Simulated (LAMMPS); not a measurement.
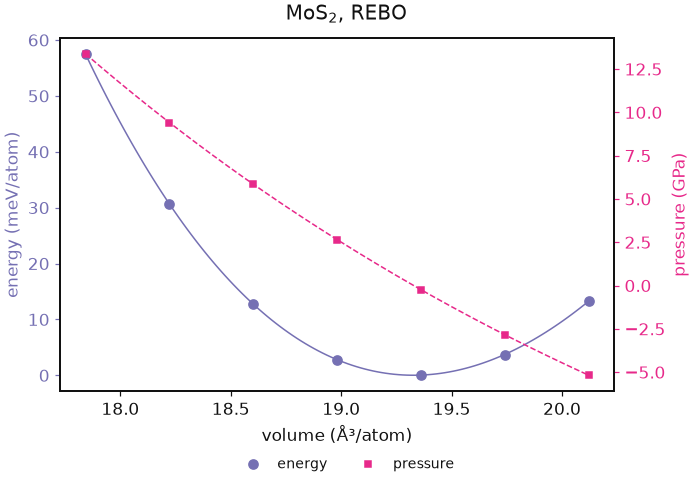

The figure shows the energy and pressure against volume for MoS₂, space group P-3m1 (No. 164).

Starting cell:
```cif
data_structure
_symmetry_space_group_name_H-M 'P 1'
_symmetry_Int_Tables_number 1
_cell_length_a 3.2275
_cell_length_b 3.2275
_cell_length_c 6.3125
_cell_angle_alpha 90.000
_cell_angle_beta 90.000
_cell_angle_gamma 120.000
_cell_volume 56.94
loop_
_atom_site_label
_atom_site_type_symbol
_atom_site_fract_x
_atom_site_fract_y
_atom_site_fract_z
_atom_site_occupancy
Mo1 Mo 0.00000 0.00000 0.50000 1
S1 S 0.66667 0.33333 0.74468 1
S2 S 0.33333 0.66667 0.25532 1
```

Calculation (LAMMPS 22 Jul 2025 update 4): interatomic potential or force field; energies at scaled volumes of the given cell, shape and fractions fixed unless a setting frees them, counted from the fit's minimum, third-order Birch-Murnaghan fit.

- method: REBO
- potentials: MoS.rebomos

How stiff is the solid, and where is its volume at rest?

Answer. A third-order Birch–Murnaghan fit gives V0 = 19.33 Å³/atom, B0 = 140 GPa and B′ = 4.4.

Read off the course of the pressure.

Answer. It falls from 13.37 GPa at volume 17.84 Å³/atom to −5.18 GPa at 20.12 Å³/atom, and changes sign near 19.33 Å³/atom.

Limits of the calculation: shape and atomic fractions are frozen while scaling, which makes layered, chain and framework solids too stiff.

Cost: the LAMMPS run behind this took 0.2 s on one thread of Arm Neoverse V1. Launch command: `lmp -in in.lammps -log none -nocite`. The host was shared with other jobs.
